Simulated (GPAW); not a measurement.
# BaTiO3: what the settings do to the optical spectrum, part 2 of 2

Settings are changed, step by step, from a base run on BaTiO3.

GPAW 26.7.0; DFT, PBE, plane-wave PAW (GPAW data sets), scalar-relativistic, RPA, optical limit.

So far. Step 6 (Scissors of 0.75 eV): ε∞ goes from 6.07 to 5.47 and the main peak goes from 4.00 to 4.76 eV, at about the same cost with the bands' step included (this step alone took 16 s, against 16 s).

### 7. Scissors of 1 eV (continued)

The Im ε has structure finer than the step of the table below, so its rows give means over 1 eV, whole bins alone (the curve runs from 0 to 14.0 eV). Peaks (eV: height): base run 3.3: 5.36, 4.0: 7.46, 7.2: 4.71, 8.4: 4.65; scissors of 1 eV 4.3: 5.39, 5.0: 7.49, 8.2: 4.72, 9.3: 4.64.

The runs together. The Im ε by photon energy; means over each step:

| photon energy (eV) | base run | scissors of 1 eV |
| --- | --- | --- |
| 1 | 0.0760 | 0.0309 |
| 2 | 0.722 | 0.0932 |
| 3 | 3.53 | 0.735 |
| 4 | 6.33 | 3.54 |
| 5 | 3.70 | 6.35 |
| 6 | 2.90 | 3.72 |
| 7 | 4.21 | 2.91 |
| 8 | 3.81 | 4.21 |
| 9 | 4.30 | 3.82 |
| 10 | 3.74 | 4.30 |
| 11 | 2.74 | 3.75 |
| 12 | 1.81 | 2.74 |
| 13 | 0.914 | 1.82 |

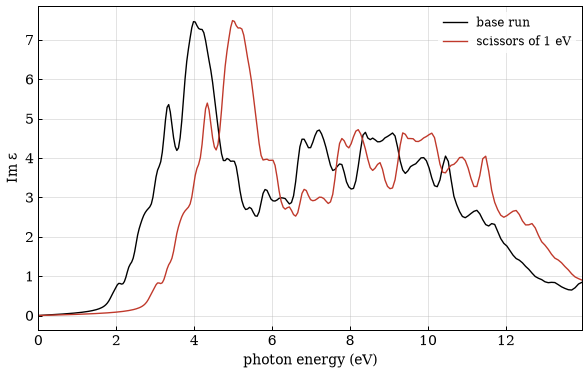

Im ε against photon energy.

ε∞ goes from 6.07 to 5.31 and the main peak goes from 4.00 to 5.00 eV, at about the same cost with the bands' step included (this step alone took 16 s, against 16 s).

### 8. Scissors of 1.5 eV

df.py

```python
from gpaw.response.df import DielectricFunction

df = DielectricFunction('full.gpw', frequencies={'type': 'nonlinear', 'domega0': 0.03, 'omega2': 8},
                        ecut=70,
                        eta=0.12,
                        nbands=56,
                        eshift=1.5,
                        txt='df.txt')
for direction in ['x']:
    df.get_dielectric_function(xc='RPA', direction=direction, filename=f'df_{direction}.csv')
```

Command:

```console
$ OMP_NUM_THREADS=1 python df.py
```

Output:

```text
Using integrator: PointIntegrator
NonLinearFrequencyDescriptor(from 0.000 to 90.926 eV, 532 points)
Nonperiodic BCs:  [False False False]
Using integrator: PointIntegrator
NonLinearFrequencyDescriptor(from 0.000 to 90.926 eV, 532 points)
Nonperiodic BCs:  [False False False]

Calculating chi0 body with:
    Ground state adapter containing:
    Number of spins: 1
    Number of kpoints: 512
    Number of irreducible kpoints: 35
    Number of completely occupied states: 20
    Number of partially occupied states: 20

    Linear response parametrization:
    q_c: [0.0, 0.0, 0.0]
[...]
Calculating chi0 optical extensions with:
    Ground state adapter containing:
    Number of spins: 1
    Number of kpoints: 512
    Number of irreducible kpoints: 35
    Number of completely occupied states: 20
    Number of partially occupied states: 20

    Linear response parametrization:
    Number of frequency points: 532
    Planewave cutoff: 70.0
    Number of bands: 56
    Number of planewaves: 81
    Broadening (eta): 0.12
Integrating chi0 head and wings.

Symmetries of q_c:
    Direct symmetries (Uq -> q): 48
    Indirect symmetries (TUq -> q): 0
In total 48 allowed symmetries.

35 groups of equivalent kpoints. 93.1640625% reduction.

Integral kind: spectral function wings
```

The job ended after 16 s (1 thread of Arm Neoverse V2, shared host; peak memory 0.46 GiB).

Numbers from this step:

* electronic dielectric constant ε∞, mean over x, y and z (by symmetry where fewer were run): 5.027
* main peak of Im epsilon, first axis: 5.507 eV

The Im ε has structure finer than the step of the table below, so its rows give means over 1 eV, whole bins alone (the curve runs from 0 to 14.0 eV). Peaks (eV: height): base run 3.3: 5.36, 4.0: 7.46, 7.2: 4.71, 8.4: 4.65; scissors of 1.5 eV 4.8: 5.39, 5.5: 7.49, 8.7: 4.72, 9.9: 4.66.

The runs together. The Im ε by photon energy; means over each step:

```
photon energy (eV)  base run  scissors of 1.5 eV
                 1    0.0760              0.0225
                 2     0.722              0.0589
                 3      3.53               0.248
                 4      6.33                1.85
                 5      3.70                5.15
                 6      2.90                5.64
                 7      4.21                2.99
                 8      3.81                3.47
                 9      4.30                4.04
                10      3.74                4.23
                11      2.74                4.01
                12      1.81                3.28
                13     0.914                2.34
```

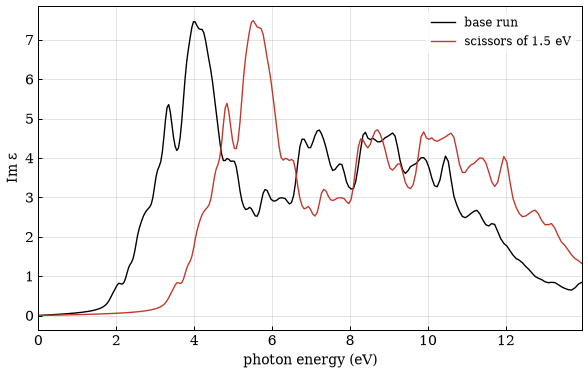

Im ε against photon energy.

ε∞ goes from 6.07 to 5.03 and the main peak goes from 4.00 to 5.51 eV, at about the same cost with the bands' step included (this step alone took 16 s, against 16 s).

### 9. Runs side by side

Times include the step that made the bands; memory is that of the last step alone.

Times are for 1 thread of Arm Neoverse V2, shared host. The runs compared:

| no. | run | electronic dielectric constant ε∞, mean over x, y and z (by symmetry where fewer were run) | main peak of Im epsilon, first axis (eV) | time | memory (GiB) |
| --- | --- | --- | --- | --- | --- |
| 1 | dielectric function, RPA | 6.073 | 3.999 | 95 s | 0.46 |
| 2 | scissors of 0.25 eV | 5.852 | 4.255 | 95 s | 0.46 |
| 3 | scissors of 0.5 eV | 5.654 | 4.505 | 95 s | 0.46 |
| 4 | scissors of 0.75 eV | 5.474 | 4.756 | 95 s | 0.46 |
| 5 | scissors of 1 eV | 5.311 | 5.000 | 95 s | 0.46 |
| 6 | scissors of 1.5 eV | 5.027 | 5.507 | 95 s | 0.46 |

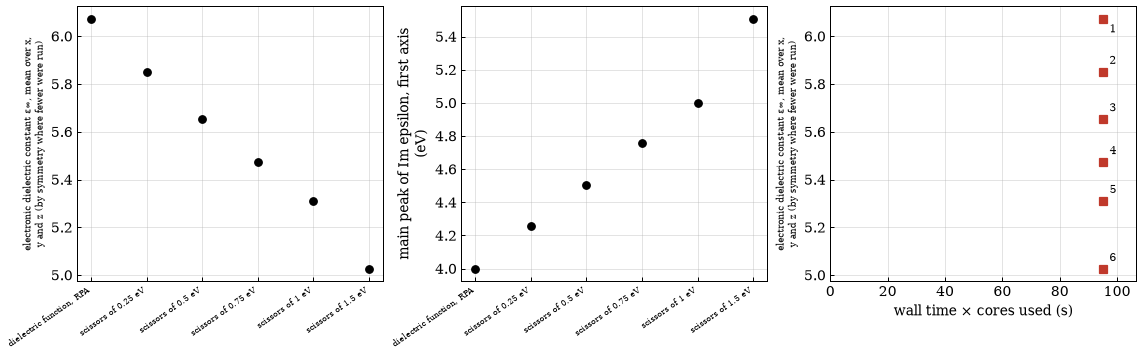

The series as plots; the last panel sets the first result against cost, with the runs numbered as in the table.

### 10. Results

```yaml
electronic_dielectric_constant_eps_infinity_mean_over_x_y_and_z_by_symmetry_where_fewer_were_run_rpa: 6.07
main_peak_of_im_epsilon_first_axis: 4.00 eV
```

What this shows: ε∞ moves most in “scissors of 1.5 eV” (-17 %), “scissors of 1 eV” (-13 %) and “scissors of 0.75 eV” (-10 %). On the mesh the gap is 1.78 eV and the least direct gap 1.91 eV, so on this mesh the band edges lie at different points. Across the runs of step 9 the electronic dielectric constant ε∞, mean over x, y and z (by symmetry where fewer were run) runs from 5.03 (scissors of 1.5 eV) to 6.07 (dielectric function, RPA). Excitons and phonon-assisted transitions are missing; PBE gaps are as a rule too small, which pulls the onset down and ε∞ up. Spin-orbit coupling is left out although heavy atoms are present. The sum runs over mesh points, so small or evenly spaced maxima can still be ripples of the mesh. In this version of GPAW the matrix elements of the optical limit are incomplete, which can lower ε − 1 by up to a tenth where first-row anions or d states rule, and shift it by more in d metals.

[Machine, clock and banner lines and Python warnings are left out of the logs.]

[Logs are printed without paths, hosts, clocks, repeated set-up lines and the standing remarks that a program may print on its own settings, such as how far it seeks lower states.]

[Hosts, paths, dates, database ids (printed as entryN), source tags and the programs' standing remarks are cut or masked in the printed files.]
